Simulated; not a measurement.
# Neighbours in CdCl₂, shell by shell

CdCl₂, trigonal, space group P3̄m1 (No. 164), with a = 3.764 Å and c = 5.660 Å. Cell and atoms were relaxed with LDA.

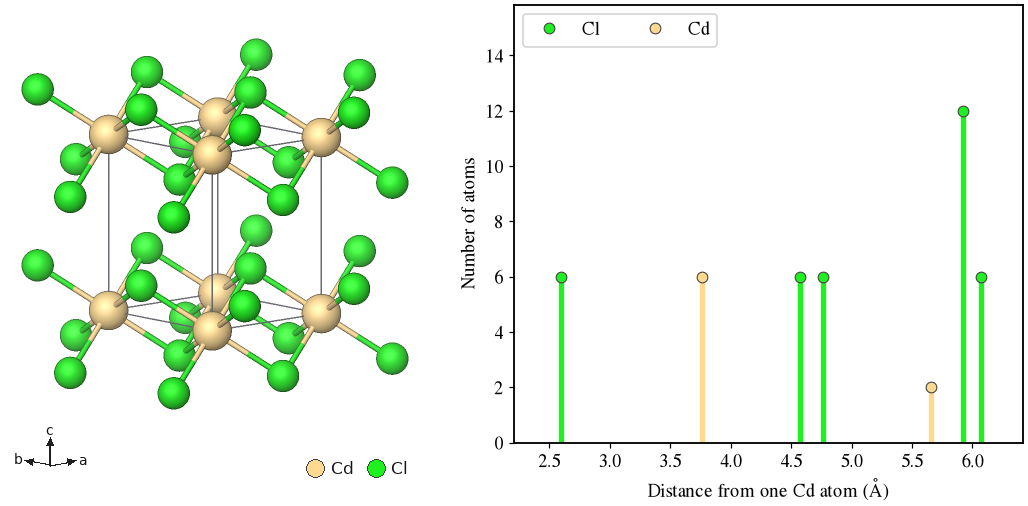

Counting outward from one Cd, the atoms come in shells: 6 Cl at 2.60 Å, 6 Cd at 3.76 Å, 6 Cl at 4.57 Å and 6 Cl at 4.77 Å. A pair distribution function has its peaks at these distances, each broadened by the atoms' motion. The nearest other Cd atoms lie 3.76 Å away, 1.45 times as far as the first shell.

| distance (Å) | element | atoms |
| --- | --- | --- |
| 2.595 | Cl | 6 |
| 3.764 | Cd | 6 |
| 4.572 | Cl | 6 |
| 4.766 | Cl | 6 |
| 5.660 | Cd | 2 |
| 5.922 | Cl | 12 |
| 6.074 | Cl | 6 |

This is not the usual form of CdCl₂, which has the space group R3̄m.

The run (cell relaxation, LDA, CdCl2, 3 atoms, k-mesh 8×8×4, cutoff 420 eV) took 3.8 s on 4 threads of Intel Xeon Platinum 8375C at 2.90GHz (Ice Lake), shared host.
